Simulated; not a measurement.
**TiO2: density, localisation and related maps**

The calculation's input:

```
crystal:
  lattice:
    - [5.5822227355, 0.0, 0.0]
    - [-2.7911113678, 4.8343466985, 0.0]
    - [0.0, 0.0, 6.08246788]
  atoms:
    - { symbol: Ti, position: [0.46693675, 0.0, 0.3333333333] }
    - { symbol: Ti, position: [0.0, 0.46693675, 0.6666666667] }
    - { symbol: Ti, position: [0.53306325, 0.53306325, 0.0] }
    - { symbol: O, position: [0.58106572, 0.85143318, 0.1206639333] }
    - { symbol: O, position: [0.72963254, 0.14856682, 0.5460027333] }
    - { symbol: O, position: [0.27036746, 0.41893428, 0.7873306] }
    - { symbol: O, position: [0.85143318, 0.58106572, 0.8793360667] }
    - { symbol: O, position: [0.14856682, 0.72963254, 0.4539972667] }
    - { symbol: O, position: [0.41893428, 0.27036746, 0.2126694] }
hamiltonian:
  xc: pbe
  pseudopotentials: { kind: paw }
kpoints:
  mp_grid: { grid: [6, 6, 5] }
  band_path:
    path:
      - [[0.0, 0.0, 0.0], [0.5, 0.0, 0.0], [0.3333333333, 0.3333333333, 0.0], [0.0, 0.0, 0.0], [0.0, 0.0, 0.5], [0.5, 0.0, 0.5], [0.3333333333, 0.3333333333, 0.5], [0.0, 0.0, 0.5]]
      - [[0.5, 0.0, 0.5], [0.5, 0.0, 0.0]]
      - [[0.3333333333, 0.3333333333, 0.0], [0.3333333333, 0.3333333333, 0.5]]
    npoints: 10
scf:
  occupations: { method: fermi_dirac, width: 0.05 }
  n_extra_bands: 22
output:
  forces: true
  stress: true
  eigenvalues: true
  fatbands: false
  write_density: true
  write_potential: true
  elf: true
  volumetric_format: npy
```

Command:

```sh
dft run input.yaml --threads 4 --pin off --max-ram 11264MiB --backend cpu --events-out ev --progress --plain --runs-dir out
```

Below, planes, directions and counts refer to the conventional cell (a = 5.58 Å, b = 5.58 Å, c = 6.08 Å, α = 90.00°, β = 90.00°, γ = 120.00°).

Space group P3₁21; a structure from a database of computed crystals, not necessarily the ambient phase.

Computed with Kohn-Sham DFT of a periodic cell, PBE, built-in PAW.

In a PAW calculation such maps are meaningful between the atoms, not at the nuclei.

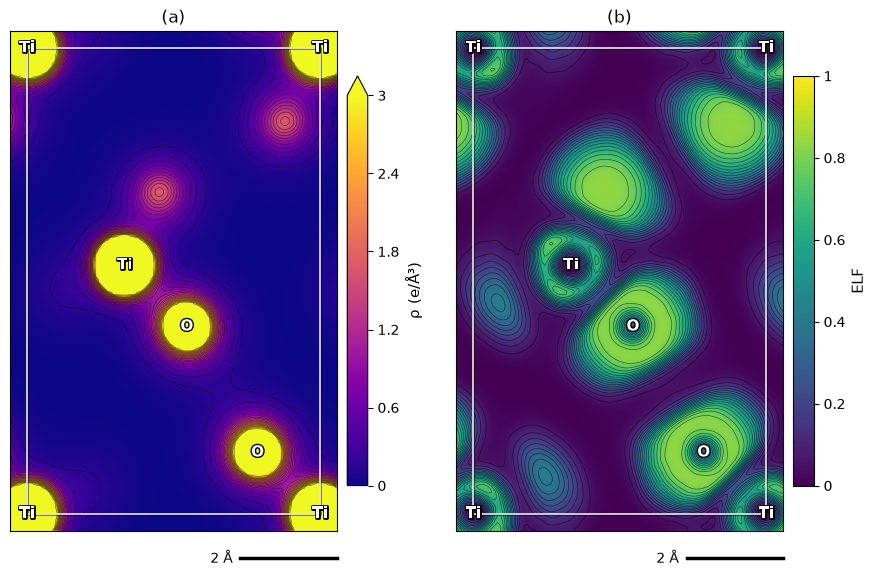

Figure 1. (a) valence charge density (pseudo); (b) electron localisation function on the (110) plane of the conventional cell.

Question: Describe what can be read from this map.

Answer:
- Atoms in the plane: Ti and O.
- Atoms just off the plane (O, 0.6 Å away) can leave unmarked features too.
- Ti–O (1.82 Å): ρ at the midpoint is about 1 e/Å³; the ELF peaks at about 0.80 in the valence shell of O, 0.6 Å from its nucleus, and is about 0.25 at the midpoint: no localised pair shows between them.
- Between the atoms the lowest density in this plane is 0.003 e/Å³.
- The features right at Ti lie inside the PAW spheres, where the map follows smoothed inner orbitals and isn't to be read closely.

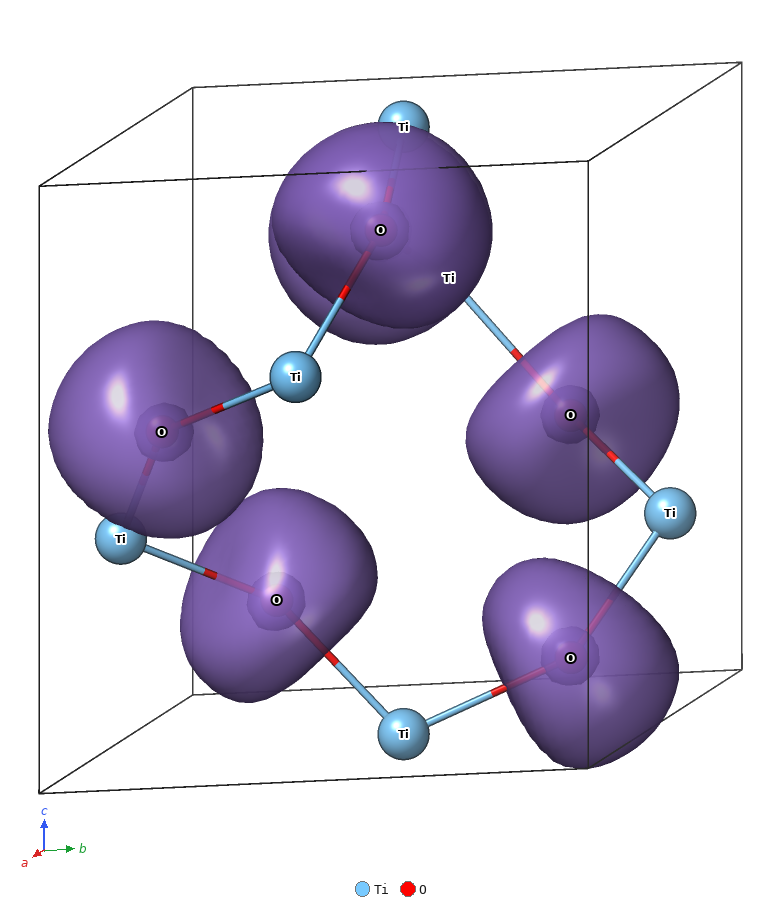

Figure 2. Isosurface of the electron localisation function at 0.6 (purple), seen slightly off an axis. Core shells and regions of very low density are left out. Sticks mark near contacts.

Question: Describe the localisation domains.

Answer: The surface consists of six regions wrapped around O (the valence shell of each), counted in one cell of 9 atoms. Any copies at cell faces, edges or corners count once. Profiles from the grid: Ti–O (1.81 Å): the ELF peaks at about 0.80 in the valence shell of O, 0.5 Å from its nucleus, and is about 0.25 at the midpoint; no localised pair shows between them.

Question: Does the calculation give a band gap?

Answer: It is gapped, with a Kohn–Sham gap of 3.6 eV on the k-point mesh (the band edges may lie off the mesh, which would make the gap smaller).

The PBE band structure behind this (9 atoms in its input) took 15 s (wall time) on 4 threads of Arm Neoverse V2, with a peak memory of 0.85 GiB. The host was shared, and the program was a development build.
